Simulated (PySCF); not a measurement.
**GeH2Cl (SMILES [Cl][GeH2]) at UBP86/aug-cc-pVDZ**

Aim: the vertical ionisation energy of GeH2Cl at UBP86/aug-cc-pVDZ, from 2 runs. Input form: a Python script.

The results are computed with PySCF 2.14.0.

## 1. The molecule

The species is GeH2Cl (4 atoms), meant as a doublet with charge 0. As SMILES, `[Cl][GeH2]`. Geometry: relaxed at PBE0-D4/def2-TZVP.

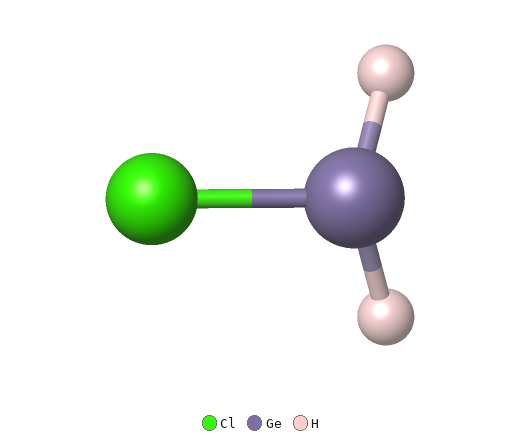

Viewed from a chosen angle; chlorine green, germanium purple, hydrogen pink.

## 2. A single-point energy at UBP86/aug-cc-pVDZ

input.py

```python
from pyscf import gto, dft

molecule = gto.M(
    atom='''
Cl    -2.953453     0.576744     1.877443
Ge     0.201634    -0.852455    -0.267585
H      0.137383     0.490573    -2.861423
H      2.614247    -0.214862     1.251566
''',
    max_memory=1860,
    basis='aug-cc-pvdz',
    verbose=4,
    spin=1,
    unit='bohr',
)

calc0 = dft.UKS(molecule)
calc0.xc = 'bp86'
calc0.conv_tol = 1e-10
calc0.grids.level = 4
calc0.kernel()
if not calc0.converged:
    calc0 = calc0.newton().run(calc0.mo_coeff, calc0.mo_occ)

e_final = calc0.e_tot
print('Final energy', e_final)
```

On the command line:

```bash
$ OMP_NUM_THREADS=1 python input.py
```

Log:

```text
PySCF version 2.14.0

[INPUT] num. atoms = 4
[INPUT] num. electrons = 51
[INPUT] charge = 0
[INPUT] spin (= nelec alpha-beta = 2S) = 1
[INPUT] symmetry False subgroup None
[INPUT] Mole.unit = bohr
[INPUT] Symbol           X                Y                Z      unit          X                Y                Z       unit  Magmom
[INPUT]  1 Cl    -1.562900021123   0.305199781335   0.993500050401 AA   -2.953453000000   0.576744000000   1.877443000000 Bohr   0.0
[INPUT]  2 Ge     0.106700117747  -0.451099759335  -0.141599883984 AA    0.201634000000  -0.852455000000  -0.267585000000 Bohr   0.0
[INPUT]  3 H      0.072699952768   0.259600051893  -1.514199842402 AA    0.137383000000   0.490573000000  -2.861423000000 Bohr   0.0
[INPUT]  4 H      1.383399936116  -0.113700073893   0.662300205162 AA    2.614247000000  -0.214862000000   1.251566000000 Bohr   0.0

nuclear repulsion = 161.647284054357
number of shells = 27
number of NR pGTOs = 158
number of NR cGTOs = 81
basis = aug-cc-pvdz
ecp = {}

******** <class 'pyscf.dft.uks.UKS'> ********
method = UKS
initial guess = minao
damping factor = 0
level_shift factor = 0
DIIS = <class 'pyscf.scf.diis.CDIIS'>
diis_start_cycle = 1
diis_space = 8
diis_damp = 0
SCF conv_tol = 1e-10
SCF conv_tol_grad = None
SCF max_cycles = 50
direct_scf = True
direct_scf_tol = 1e-13
number electrons alpha = 26  beta = 25
XC library pyscf.dft.libxc version 7.0.0
    S. Lehtola, C. Steigemann, M. J.T. Oliveira, and M. A.L. Marques.,  SoftwareX 7, 1–5 (2018)
XC functionals = bp86
    A. D. Becke.,  Phys. Rev. A 38, 3098 (1988)
    J. P. Perdew.,  Phys. Rev. B 33, 8822 (1986)
radial grids:
    Treutler-Ahlrichs [JCP 102, 346 (1995); DOI:10.1063/1.469408] (M4) radial grids

becke partition: Becke, JCP 88, 2547 (1988); DOI:10.1063/1.454033
pruning grids: <function nwchem_prune>
grids dens level: 4
symmetrized grids: False
atomic radii adjust function: <function treutler_atomic_radii_adjust>
small_rho_cutoff = 0
Set gradient conv threshold to 1e-05
tot grids = 90296
init E= -2538.12775033925
[... the frontier-level lines of each cycle are left out ...]


cycle= 1 E= -2538.65340082102  delta_E= -0.526  |g|= 0.231  |ddm|= 1.17
cycle= 2 E= -2538.5357620279  delta_E= 0.118  |g|= 0.466  |ddm|= 0.735
cycle= 3 E= -2538.68033835505  delta_E= -0.145  |g|= 0.0605  |ddm|= 0.525
cycle= 4 E= -2538.68303923222  delta_E= -0.0027  |g|= 0.0122  |ddm|= 0.106
cycle= 5 E= -2538.68313052672  delta_E= -9.13e-05  |g|= 0.00368  |ddm|= 0.0235
cycle= 6 E= -2538.68314205074  delta_E= -1.15e-05  |g|= 0.00114  |ddm|= 0.00597
cycle= 7 E= -2538.68314287952  delta_E= -8.29e-07  |g|= 0.000224  |ddm|= 0.00122
cycle= 8 E= -2538.68314291815  delta_E= -3.86e-08  |g|= 5.23e-05  |ddm|= 0.000433
cycle= 9 E= -2538.68314292052  delta_E= -2.36e-09  |g|= 1.11e-05  |ddm|= 8.48e-05
cycle= 10 E= -2538.6831429206  delta_E= -8.5e-11  |g|= 5.3e-06  |ddm|= 2.08e-05
Extra cycle  E= -2538.68314292061  delta_E= -1.23e-11  |g|= 5.53e-06  |ddm|= 9.57e-06
converged SCF energy = -2538.68314292061  <S^2> = 0.75129848  2S+1 = 2.0012981
Final energy -2538.683142920613
```

It took 12 s on 1 thread of Arm Neoverse V1, shared host; peak memory 0.39 GiB.

## 3. The singlet cation

run.py

```python
from pyscf import gto, dft

mol = gto.M(
    atom='Cl -1.562900 0.305200 0.993500; Ge 0.106700 -0.451100 -0.141600; H 0.072700 0.259600 -1.514200; H 1.383400 -0.113700 0.662300',
    charge=1,
    basis='aug-cc-pvdz',
    verbose=3,
    max_memory=1860,
)

calc0 = dft.RKS(mol, xc='bp86')
calc0.grids.level = 4
calc0.conv_tol = 1e-10
calc0.kernel()
if not calc0.converged:
    calc0 = calc0.newton().run(calc0.mo_coeff, calc0.mo_occ)

e_final = calc0.e_tot
print('E = %.10f Eh' % e_final)
```

On the command line:

```bash
$ OMP_NUM_THREADS=1 python run.py
```

Log:

```text
converged SCF energy = -2538.35599682336
E = -2538.3559968234 Eh
```

It took 7.8 s on 1 thread of Arm Neoverse V1, shared host; peak memory 0.37 GiB.

## 4. Summary of results

At UBP86/aug-cc-pVDZ:

| quantity | value |
| --- | --- |
| doublet GeH2Cl: total energy | -2538.68314 Eh |
| doublet GeH2Cl: dipole moment | 1.65 D |
| doublet GeH2Cl: HOMO energy (highest over α and β) | -5.64 eV |
| doublet GeH2Cl: LUMO energy (lowest over α and β) | -4.41 eV |
| doublet GeH2Cl: ⟨S²⟩ | 0.751 |
| singlet cation: total energy | -2538.35600 Eh |
| singlet cation: HOMO energy | -14.00 eV |
| singlet cation: LUMO energy | -12.11 eV |
| singlet cation: HOMO–LUMO gap | 1.89 eV |
| vertical ionisation energy (to the singlet cation) | 8.902 eV |

Removing an electron at fixed nuclei costs 8.90 eV (859 kJ/mol). Only the singlet of the ionised species was computed; a triplet could lie lower. Mulliken charges (doublet GeH2Cl) run from -0.32 on Cl1 to +0.19 on H4; in a basis this large or diffuse they mean little.
